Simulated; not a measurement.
# Self-trapping of an added hole in Sc2Si2O7 (C2/m)

Aim: find out whether an added hole stays on one O atom in Sc2Si2O7 (C2/m) by distorting the lattice there, how its energy compares with the band edge, and how the answer depends on the level of theory. The model is a cell of 132 host atoms.

Main program and level: unnamed code; plane-wave PAW DFT, PBE0 form with 0.278 exact exchange; relaxation of all atoms of a supercell at fixed charge in a uniform background.

In doubt: the hybrid run may have settled on a false gap or state, so the values of those runs are not to be relied on.

### 1. Starting point

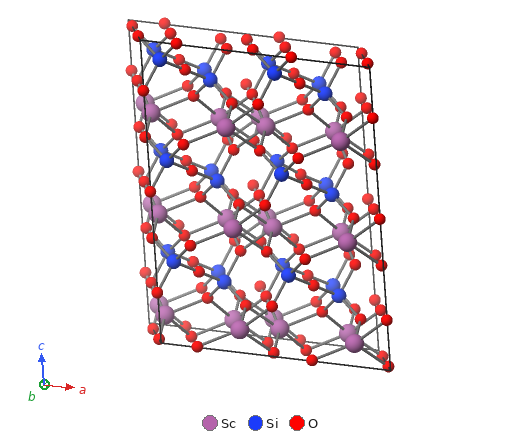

The starting structure, seen slightly off an axis (scandium purple, silicon blue, oxygen red). Bonds to atoms that aren't drawn are left out. Some periodic images of atoms are drawn too.

The cell holds 132 atoms: 24 Sc, 24 Si and 84 O. Cell: a = 10.679 Å, b = 10.679 Å, c = 14.086 Å, α = 97.6°, β = 97.6°, γ = 105.3°. It derives from Sc2Si2O7 (space group C2/m). Nearest the centre at fractional (0.303, 0.303, 0.427): O21 at 0.02 Å, Si15 at 1.77 Å, Sc13 at 2.10 Å, Sc12 at 2.10 Å, O119 at 2.53 Å, Si14 at 2.66 Å, O11 at 2.68 Å, O17 at 2.71 Å. The cell carries charge +1.

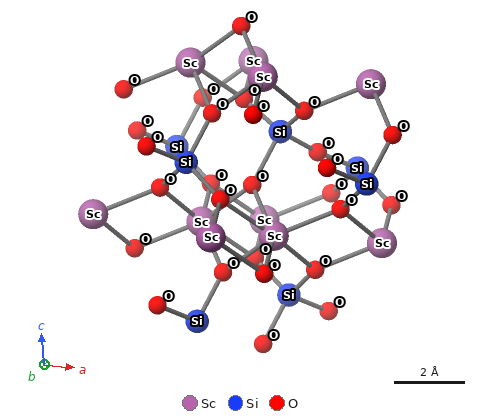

The atoms within 5 Å of the centre.

Screening for the image-charge correction: ε∞ = principal values (3.42, 3.63, 3.74), ε0 = principal values (9.15, 10.01, 12.25), computed on the host (DFPT, PBEsol).

The cell's shortest repeat is 10.7 Å.

The centre named in tables marks the trial (one O atom), and distances without another origin count from it. The distances above are those of the displaced start.

### 2. Relaxation with the hole, PBE0 (α = 0.278)

Semilocal functionals spread an added carrier through self-interaction, so the relaxation is made with exact exchange mixed in. Its share α is set to 1/ε∞ of the host. A carrier doesn't trap itself from the perfect lattice, where equivalent sites compete, so the atoms around the trial site start displaced and the spin starts there. The total moment is locked to that of one carrier.

File qp1_M1_trap.hrelax/input.yaml:

```yaml
crystal:
  lattice:
    - [6.47940646, -8.48922192, -0.00147622]
    - [6.47940646, 8.48922192, -0.00147622]
    - [-3.08542489, 0.0, 13.74342961]
  atoms:
    - { symbol: Sc, position: [0.154776, 0.345224, 0.0] }
    - { symbol: Sc, position: [0.345224, 0.154776, 0.0] }
    - { symbol: Si, position: [0.113049, 0.113049, 0.13576] }
    - { symbol: Si, position: [0.386951, 0.386951, 0.197573] }
    - { symbol: O, position: [0.461198, 0.302379, 0.262713] }
[... 2 atom lines left out ...]
    - { symbol: O, position: [0.302379, 0.461198, 0.262713] }
    - { symbol: O, position: [0.0, 0.0, 0.166667] }
    - { symbol: O, position: [0.301545, 0.301545, 0.092857] }
    - { symbol: O, position: [0.198455, 0.198455, 0.240476] }
    - { symbol: Sc, position: [0.154776, 0.345224, 0.333333] }
    - { symbol: Sc, position: [0.345224, 0.154776, 0.333333] }
    - { symbol: Si, position: [0.113049, 0.113049, 0.469093] }
    - { symbol: Si, position: [0.394777, 0.394777, 0.54044] }
    - { symbol: O, position: [0.461198, 0.302379, 0.596047] }
    - { symbol: O, position: [0.197621, 0.038802, 0.403953] }
    - { symbol: O, position: [0.038802, 0.197621, 0.403953] }
    - { symbol: O, position: [0.302379, 0.461198, 0.596047] }
    - { symbol: O, position: [0.0, 0.0, 0.5] }
    - { symbol: O, position: [0.301545, 0.301545, 0.42619], spin: 1.0 }
    - { symbol: O, position: [0.198455, 0.198455, 0.57381] }
    - { symbol: Sc, position: [0.154776, 0.345224, 0.666667] }
    - { symbol: Sc, position: [0.345224, 0.154776, 0.666667] }
[... 7 atom lines left out ...]
    - { symbol: O, position: [0.301545, 0.301545, 0.759524] }
[... 8 atom lines left out ...]
    - { symbol: O, position: [0.302379, 0.961198, 0.262713] }
[... 3 atom lines left out ...]
    - { symbol: Sc, position: [0.154776, 0.845224, 0.333333] }
    - { symbol: Sc, position: [0.345224, 0.654776, 0.333333] }
    - { symbol: Si, position: [0.113049, 0.613049, 0.469093] }
[... 2 atom lines left out ...]
    - { symbol: O, position: [0.197621, 0.538802, 0.403953] }
[... 1 atom line left out ...]
    - { symbol: O, position: [0.302379, 0.961198, 0.596047] }
    - { symbol: O, position: [0.0, 0.5, 0.5] }
[... 1 atom line left out ...]
    - { symbol: O, position: [0.198455, 0.698455, 0.57381] }
[... 1 atom line left out ...]
    - { symbol: Sc, position: [0.345224, 0.654776, 0.666667] }
[... 13 atom lines left out ...]
    - { symbol: O, position: [0.961198, 0.302379, 0.262713] }
[... 6 atom lines left out ...]
    - { symbol: Sc, position: [0.654776, 0.345224, 0.333333] }
    - { symbol: Sc, position: [0.845224, 0.154776, 0.333333] }
    - { symbol: Si, position: [0.613049, 0.113049, 0.469093] }
[... 1 atom line left out ...]
    - { symbol: O, position: [0.961198, 0.302379, 0.596047] }
[... 1 atom line left out ...]
    - { symbol: O, position: [0.538802, 0.197621, 0.403953] }
[... 1 atom line left out ...]
    - { symbol: O, position: [0.5, 0.0, 0.5] }
[... 1 atom line left out ...]
    - { symbol: O, position: [0.698455, 0.198455, 0.57381] }
    - { symbol: Sc, position: [0.654776, 0.345224, 0.666667] }
[... 18 atom lines left out ...]
    - { symbol: O, position: [0.5, 0.5, 0.166667] }
[... 4 atom lines left out ...]
    - { symbol: Si, position: [0.613049, 0.613049, 0.469093] }
[... 2 atom lines left out ...]
    - { symbol: O, position: [0.697621, 0.538802, 0.403953] }
    - { symbol: O, position: [0.538802, 0.697621, 0.403953] }
[... 1 atom line left out ...]
    - { symbol: O, position: [0.5, 0.5, 0.5] }
[... 1 atom line left out ...]
    - { symbol: O, position: [0.698455, 0.698455, 0.57381] }
[... 10 atom lines left out ...]
    - { symbol: O, position: [0.698455, 0.698455, 0.907143] }
  host:
    repeats: [2, 2, 3]
    atoms:
      - { symbol: Sc, position: [0.309552, 0.690448, 0.0] }
      - { symbol: Sc, position: [0.690448, 0.309552, 0.0] }
      # ... 9 more atoms of the perfect host
total_charge: 1
basis:
  ecutwfc: 420
  xc_grid: 2
hamiltonian:
  xc: { preset: pbe0, exx: 0.278 }
kpoints:
  mp_grid: { grid: [1, 1, 1] }
magnetization:
  spin_polarized: true
  initial_magnetization: 1
  spin_locking: { lock_magnetization: hard }
scf:
  occupations: { method: fixed }
  max_iter: 100
output:
  forces: true
  charged_corrections:
    epsilon: [[3.73, 0.0, 0.05], [0.0, 3.63, 0.0], [0.05, 0.0, 3.43]]
    static_epsilon: [[12.14, 0.0, -0.56], [0.0, 10.01, 0.0], [-0.56, 0.0, 9.26]]
    defect_position: [0.303159, 0.303159, 0.426714]
relax:
  f_tol: 0.03
  max_steps: 45
  random_displacement: { amplitude: 0.02, seed: 9574 }
checkpoint:
  write: "../qp1_M1_trap.hrelax.run"
  compress: false
  write_wavefunctions: true
  write_every: 100000
```

Command:

```
> dft run input.yaml --threads 32 --pin off --max-ram 131891MiB --backend cuda --events-out ev --progress --plain --runs-dir out
```

Numbers of over 12 decimals in the logs are rounded to 6 here.

What it wrote:

```text
[... repeated set-up lines and file paths are left out, and long positions are rounded to six places ...]
Engine: dft, aarch64-unknown-linux-gnu
Pseudopotentials: kind: paw
Pseudopotential: Sc, paw, valence charge 11, recommended cutoff 420 eV (normal), Sc.paw
Pseudopotential: Si, paw, valence charge 4, recommended cutoff 420 eV (normal), Si.paw
Pseudopotential: O, paw, valence charge 6, recommended cutoff 420 eV (normal), O.paw
Functional definition: unnamed
  parameter a_1 = 0.278
  exchange = (1 - a_1)*pbe_x + a_1*exact_x
  correlation = pbe_c
davidson cushion auto → on  (no smearing: the cushion is to keep the highest requested band from converging to the state above it; pin scf.eigensolver.cushion to override)
device memory: the entry about to start is reckoned to put 7.5 GiB on a device that reports 182.5 GiB free
GPU FFT provider: cuFFT
GPU libraries: cuBLAS 13.8.1, cuFFT 12.4.0, cuSOLVER 12.3.2
GPU matrix products: emulated (plane waves: as basis.precision tells), large ones in fixed point in workspaces of 1.00 GiB
Crystal: 132 atoms, lattice volume = 1511.841 Å³
Basis set: ecut = 420 eV, 29557 PW (Γ), exchange–correlation on 144×144×192 points (8 copies of the dense FFT grid, shifted against one another)
Bands: 564, of which v1, the nominal top of the filled ones, is band 432 counted from 1 (431 counted from 0)
Symmetry: 1 space group operations
k-points: 1
Non-local potential: Sc, projectors of the file, l = 0: 3, l = 1: 2, l = 2: 3, l = 3: 1
Non-local potential: Si, projectors of the file, l = 0: 2, l = 1: 2, l = 2: 2
Non-local potential: O, projectors of the file, l = 0: 2, l = 1: 2, l = 2: 1
PAW form: soft (Blöchl's): semilocal exchange-correlation on the pseudo side does not see the compensation charge
PAW frozen core: Sc, regenerated for the run's functional, and the local potential with it (the file was generated under x = pbe(κ = 0.804, μ = 0.219515), c = pbe(β = 0.066725))
PAW frozen core: Si, regenerated for the run's functional, and the local potential with it (the file was generated under x = pbe(κ = 0.804, μ = 0.219515), c = pbe(β = 0.066725))
PAW frozen core: O, regenerated for the run's functional, and the local potential with it (the file was generated under x = pbe(κ = 0.804, μ = 0.219515), c = pbe(β = 0.066725))
PAW one-centre angular grid: Sc, 590 points (default); XC on 64 Gauss nodes
PAW one-centre angular grid: Si, 110 points (default); XC on 64 Gauss nodes
PAW one-centre angular grid: O, 110 points (default); XC on 64 Gauss nodes
Initial density: superposition of atomic densities (chi_scale 0.1, normalization cell, long waves kept (reshape's long-wave potential 0.04 eV rms))
Starting moments: Σ|m| = 1 μB on 1 of 132 sites
Initial wavefunctions: pseudopotential atomic-orbital guess
GPU buffer pool allocated for 497664 grid points (all kernels)
GPU transforms: local potential and band sums: pruned to the plane-wave sphere, on 72×72×96
Functional: x = pbe(κ = 0.804, μ = 0.219515), c = pbe(β = 0.066725), warm-up for x = 0.722 pbe(κ = 0.804, μ = 0.219515) + 0.278 exact, c = pbe(β = 0.066725)
iter 1 solved again at ethr=2.03e-2 eV; its pass at ethr=1.00e-1 eV (dr2=1.75e2 eV) is discarded
SCF iter   1: F=—  HF=-114447.644162 eV  |Δ(HF+E_count)|=         —  Δρ=4.68e-2 (↑4.67e-2 ↓4.68e-2)  dr2=1.74e2  dr2_m=3.37e-1  M=1.000 μB ∫|m|=1.122 μB  Hψ=6154
preconditioner: auto → none  [insulator: Δε(μ)=0.127 eV  Ē_g=11.447 eV  n_scr=402 (ndim 8)  ℏωp=24.7 eV  f_vac=0.000]
SCF iter   2: F=—  HF=-114399.006375 eV  |Δ(HF+E_count)|=    4.86e1  Δρ=2.50e-2 (↑2.16e-2 ↓2.50e-2)  dr2=3.09e1  dr2_m=6.28e-1  M=1.000 μB ∫|m|=1.192 μB  Hψ=2630
SCF iter   3: F=—  HF=-114399.842684 eV  |Δ(HF+E_count)|=   8.36e-1  Δρ=2.00e-2 (↑1.60e-2 ↓2.00e-2)  dr2=2.35e1  dr2_m=2.43e-1  M=1.000 μB ∫|m|=1.137 μB  Hψ=3250
SCF iter   4: F=—  HF=-114396.509448 eV  |Δ(HF+E_count)|=    3.33e0  Δρ=1.41e-2 (↑9.11e-3 ↓1.41e-2)  dr2=5.19e0  dr2_m=4.22e-1  M=1.000 μB ∫|m|=1.194 μB  Hψ=2566
SCF iter   5: F=—  HF=-114398.287600 eV  |Δ(HF+E_count)|=    1.78e0  Δρ=1.30e-2 (↑7.24e-3 ↓1.30e-2)  dr2=8.89e0  dr2_m=3.44e-1  M=1.000 μB ∫|m|=1.198 μB  Hψ=3045
SCF iter   6: F=—  HF=-114397.501629 eV  |Δ(HF+E_count)|=   7.86e-1  Δρ=9.77e-3 (↑3.67e-3 ↓9.77e-3)  dr2=4.25e0  dr2_m=2.23e-1  M=1.000 μB ∫|m|=1.196 μB  Hψ=2503
SCF iter   7: F=—  HF=-114397.078039 eV  |Δ(HF+E_count)|=   4.24e-1  Δρ=8.73e-3 (↑2.07e-3 ↓8.73e-3)  dr2=2.55e0  dr2_m=1.94e-1  M=1.000 μB ∫|m|=1.160 μB  Hψ=2482
SCF iter   8: F=—  HF=-114397.080612 eV  |Δ(HF+E_count)|=   2.57e-3  Δρ=7.52e-3 (↑1.29e-3 ↓7.52e-3)  dr2=2.12e0  dr2_m=1.73e-1  M=1.000 μB ∫|m|=1.182 μB  Hψ=2483
SCF iter   9: F=—  HF=-114396.864286 eV  |Δ(HF+E_count)|=   2.16e-1  Δρ=4.73e-3 (↑8.56e-4 ↓4.73e-3)  dr2=7.09e-1  dr2_m=8.43e-2  M=1.000 μB ∫|m|=1.166 μB  Hψ=2482
SCF iter  10: F=—  HF=-114396.908460 eV  |Δ(HF+E_count)|=   4.42e-2  Δρ=6.49e-3 (↑1.29e-3 ↓6.49e-3)  dr2=1.52e0  dr2_m=1.25e-1  M=1.000 μB ∫|m|=1.168 μB  Hψ=2501
SCF iter  11: F=—  HF=-114396.836100 eV  |Δ(HF+E_count)|=   7.24e-2  Δρ=2.43e-3 (↑5.87e-4 ↓2.43e-3)  dr2=1.32e-1  dr2_m=2.22e-2  M=1.000 μB ∫|m|=1.137 μB  Hψ=2482
SCF iter  12: F=—  HF=-114396.832690 eV  |Δ(HF+E_count)|=   3.41e-3  Δρ=2.07e-3 (↑6.58e-4 ↓2.07e-3)  dr2=1.28e-1  dr2_m=1.76e-2  M=1.000 μB ∫|m|=1.139 μB  Hψ=2498
[...]
relax step   4: F+E_penalty+E_count = -114433.86418114 eV  Δ(F+E_penalty+E_count) = -4.937e-1 eV  max|allowed force component| = 2.818e-1 eV/Å  Δτ_max = 0.0879 Å  (16 SCF iters, accepted)
relax step   5: F+E_penalty+E_count = -114433.88744203 eV  Δ(F+E_penalty+E_count) = -2.326e-2 eV  max|allowed force component| = 2.353e-1 eV/Å  Δτ_max = 0.0175 Å  (14 SCF iters, dr2 threshold 4.96e-6 eV, accepted)
relax step   6: F+E_penalty+E_count = -114433.89966694 eV  Δ(F+E_penalty+E_count) = -1.222e-2 eV  max|allowed force component| = 1.811e-1 eV/Å  Δτ_max = 0.0230 Å  (15 SCF iters, dr2 threshold 3.46e-6 eV, accepted)
relax step   7: F+E_penalty+E_count = -114433.90803665 eV  Δ(F+E_penalty+E_count) = -8.370e-3 eV  max|allowed force component| = 1.427e-1 eV/Å  Δτ_max = 0.0306 Å  (13 SCF iters, dr2 threshold 1.94e-5 eV, accepted)
relax step   8: F+E_penalty+E_count = -114433.91272352 eV  Δ(F+E_penalty+E_count) = -4.687e-3 eV  max|allowed force component| = 1.285e-1 eV/Å  Δτ_max = 0.0186 Å  (13 SCF iters, dr2 threshold 1.21e-5 eV, accepted)
relax step   9: F+E_penalty+E_count = -114433.91843719 eV  Δ(F+E_penalty+E_count) = -5.714e-3 eV  max|allowed force component| = 1.042e-1 eV/Å  Δτ_max = 0.0340 Å  (15 SCF iters, dr2 threshold 1.02e-5 eV, accepted)
relax step  10: F+E_penalty+E_count = -114433.92257218 eV  Δ(F+E_penalty+E_count) = -4.135e-3 eV  max|allowed force component| = 2.126e-1 eV/Å  Δτ_max = 0.0334 Å  (15 SCF iters, dr2 threshold 7.13e-6 eV, accepted)
relax step  11: F+E_penalty+E_count = -114433.92792598 eV  Δ(F+E_penalty+E_count) = -5.354e-3 eV  max|allowed force component| = 3.178e-1 eV/Å  Δτ_max = 0.0559 Å  (13 SCF iters, dr2 threshold 2.97e-5 eV, accepted)
relax step  12: F+E_penalty+E_count = -114433.91582237 eV  Δ(F+E_penalty+E_count) = +1.210e-2 eV  max|allowed force component| = 4.836e-1 eV/Å  Δτ_max = 0.0682 Å  (12 SCF iters, dr2 threshold 1.00e-4 eV, rejected (line search))
relax step  13: F+E_penalty+E_count = -114433.94083880 eV  Δ(F+E_penalty+E_count) = -1.291e-2 eV  max|allowed force component| = 5.682e-2 eV/Å  Δτ_max = 0.0339 Å  (21 SCF iters, accepted)
relax step  14: F+E_penalty+E_count = -114433.93202533 eV  Δ(F+E_penalty+E_count) = +8.813e-3 eV  max|allowed force component| = 2.174e-1 eV/Å  Δτ_max = 0.0729 Å  (17 SCF iters, rejected (line search))
relax step  15: F+E_penalty+E_count = -114433.94210362 eV  Δ(F+E_penalty+E_count) = -1.265e-3 eV  max|allowed force component| = 9.330e-2 eV/Å  Δτ_max = 0.0269 Å  (18 SCF iters, accepted)
relax step  16: F+E_penalty+E_count = -114433.92135764 eV  Δ(F+E_penalty+E_count) = +2.075e-2 eV  max|allowed force component| = 1.853e-1 eV/Å  Δτ_max = 0.0500 Å  (17 SCF iters, rejected (line search))
[...]
relax step  17: F+E_penalty+E_count = -114433.94387949 eV  Δ(F+E_penalty+E_count) = -1.776e-3 eV  max|allowed force component| = 2.601e-2 eV/Å  Δτ_max = 0.0111 Å  (16 SCF iters, accepted)
hybrid SCF converged: 3 outer / 16 inner (+0 warm-up), last move |dexx| = 1.99e-9 eV, tail = 7.24e-9 eV
Magnetization: 1.0000 μB (432.0000 up, 431.0000 down)
Absolute magnetization: 1.1721 μB (∫|ρ↑−ρ↓|, with the PAW one-centre terms)
Spin contamination: 0.0101 ħ² per cell (⟨S²⟩ above its minimum at these occupations)
Per-site moments (μB) at R_I (Å): [(-4.743068085119929e-6, 0.855515), (-4.729122678931472e-6, 0.855480), (2.552308265786452e-5, 0.662621), [... 6 left out ...]
Free energy (F): -114433.943879 eV
Harris-Foulkes:  -114433.943879 eV  (|F-HF|=1.62e-9)
Internal energy: -114433.943879 eV  (E = F + TS)
E sigma→0 (E₀):  -114433.943879 eV
Fermi energy:    4.495033 (↑ 4.495033, ↓ 4.493647) eV
--- Per-component energies (eV) ---
  E_band       = -7248.612178
  E_kinetic    = 22425.537070
  E_local      = -53961.932665  (includes V_loc(G=0)·N_el)
  E_nonlocal   = 6309.455014
  E_hartree    = 19213.456451
  E_xc         = -7576.946340
  E_vxc        = -9178.301280  (∫ρ·V_xc dr)
  E_exx        = -3322.930109  (= α·E_x^exact, valence–valence)
  E_paw        = -47804.995194  (= ΣΔE_a)
  E_vpaw       = -4624.634808  (= ΣTr[D̂ρ^β])
  E_aug_tail   = 0.211846  (compensation charges beyond the density's cutoff)
  E_ewald      = -49707.758282
  E_core_change = -8.041670  (= ΣΔE_core)
  E_smearing   = -0.000000  (= −TS)
  E_closure    = -0.000000  (closes the sum)
  E_deformation_potential = 16.081087  (in the stress; not in F)
  Σ components = -114433.943879   (vs F -114433.943879, Δ=0.00e0)
--- Forces (eV/Å), atoms counted from 1 ---
  atom   1  Sc    -0.00162402     0.00867903    -0.00055543
  atom   2  Sc    -0.00427728    -0.00327154    -0.00268727
  [... 4 atoms left out ...]
  [... 126 more lines of this table ...]
  max |Σ_I F_I| component: 2.69e-5 eV/Å
--- Charged-cell corrections in eV (Makov–Payne, q = +1.000 e, ε = [[12.140, 0.000, -0.560], [0.000, 10.010, 0.000], [-0.560, 0.000, 9.260]]) ---
  F (periodic)     = -114433.943879  (uncorrected; the corrections below are reported, never added to it)
  E_corr1          = +0.164428  (monopole, q²α_M/2ε̄L, of the cell on which ε is isotropic)
  F Makov-Payne    = -114433.779451  (F + E_corr1; no measured alignment; for a localised charge, not one spread in a band: unchecked)
  no potential alignment in this run, which stands beside a crystal: run the host's input off dft write-host-input, and read the two finished runs by dft place-levels (neither reads a slab, a wire or a sheet, whose cell leaves a vacuum)
--- Band table (eV) ---
  k-point 0 ↑: bands = ["-46.9043", "-46.9036", "-46.8940", "-46.8933", "-46.6503", "-46.6493", "-46.6492", "-46.6488", "-46.5972", [... rest cut ...]
  k-point 0 ↓: bands = ["-46.9069", "-46.9062", "-46.8966", "-46.8959", "-46.6503", "-46.6493", "-46.6493", "-46.6488", "-46.5974", [... rest cut ...]
  guard bands above this table: 52 of the run's 564 bands. The solve was not asked for them (output.publish_guard_bands: true or output.eigenvalues: true publishes all)
--- Relaxed structure (17 steps of the walk, 13 accepted, 0 SCFs on fresh bases) ---
  F+E_penalty+E_count = -114433.94387949 eV   max|allowed force component| = 2.601e-2 eV/Å
  atoms:
    - { symbol: Sc, position: [0.155355, 0.344799, 3.381120199897112e-5] }
    - { symbol: Sc, position: [0.344823, 0.155386, 3.219472036372327e-5] }
    [... 4 atoms left out ...]
  [... 126 more lines of this table ...]
```

Elapsed: 2.7 min, on 1 × NVIDIA GB200 with 32 threads of Arm Neoverse V2, shared host; peak memory 3.2 GiB; 10 min of CPU time.

Step by step:

```tsv
step	energy less that of the first step (eV)	largest force component (eV/Å)
1	0.0000	2.7304
2	-1.1799	1.6639
3	-1.1182	1.8333
4	-1.6737	0.2818
5	-1.6969	0.2353
6	-1.7091	0.1811
7	-1.7175	0.1427
8	-1.7222	0.1285
9	-1.7279	0.1042
10	-1.7320	0.2126
11	-1.7374	0.3178
12	-1.7253	0.4836
13	-1.7503	0.0568
14	-1.7415	0.2174
15	-1.7516	0.0933
16	-1.7308	0.1853
17	-1.7534	0.0260
```

Relaxation steps 3, 12, 14, 16 were tried and not accepted.

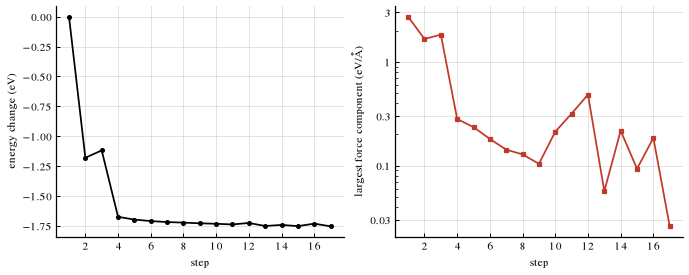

Energy and largest force along the relaxation.

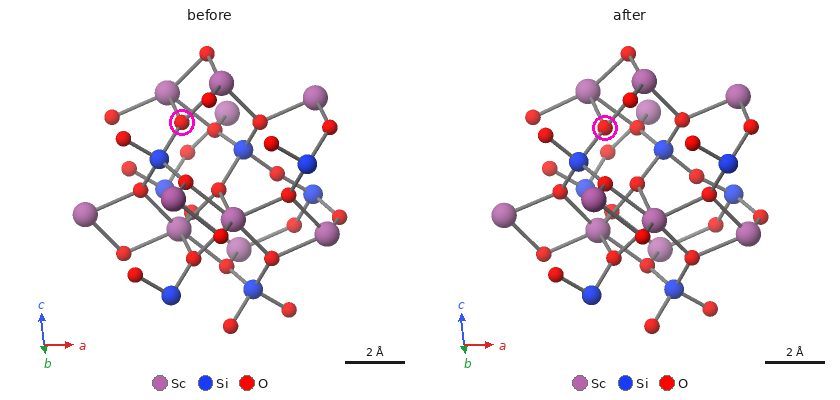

Before and after: the atoms that start within 5 Å of the centre. O22, which moves most, is ringed if it is among them.

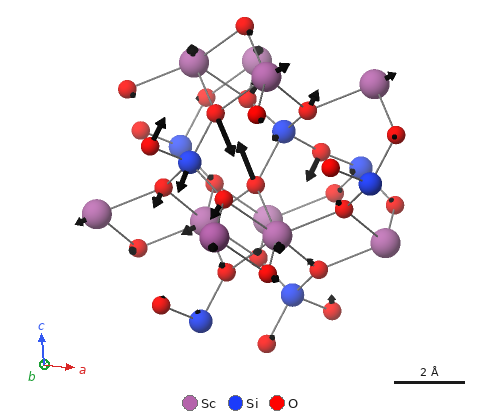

Displacements in the relaxation from the typed sites near the centre, exaggerated; the longest in the cell stands for 0.22 Å.

The atoms that moved most (Å, from the sites as typed, ahead of the random displacement):

```tsv
atom	dx	dy	dz	length
O22	0.124	0.000	-0.178	0.216
O21	-0.119	0.000	0.179	0.215
O119	-0.059	-0.002	-0.115	0.130
O20	0.059	0.000	0.113	0.128
Si14	-0.039	0.000	-0.107	0.114
O19	0.046	-0.010	0.074	0.088
O16	0.045	0.009	0.074	0.087
O18	-0.043	-0.010	-0.072	0.084
```

The moves above count from the input, in which the atoms at the trial site were already displaced.

Neighbours of the ideal centre at the end:

```tsv
atom	distance (Å)
O21	0.220
Si15	1.740
Sc13	2.181
Sc12	2.181
O119	2.434
O22	2.499
O11	2.662
Si14	2.676
```

Largest moments: 0.40 μB on O21, 0.39 μB on O22 and 0.02 μB on O119. The sizes of the moments in the atoms' spheres add to about 0.9 μB, shared by 2.4 atoms in effect, 96 % of it within 3.2 Å of the largest: the carrier is localised at or next to the trial site.

(Continued in part 2 of 2.)

[Logs are printed without paths, hosts, clocks, repeated set-up lines and the standing remarks that a program may print on its own settings, such as how far it seeks lower states.]

[Hosts, paths, dates, database ids (printed as entryN), source tags and the programs' standing remarks are cut or masked in the printed files.]

[For some hosts the program warned that the k-mesh of the response run may be too coarse for force constants and the static dielectric constant; such warnings are not shown here.]
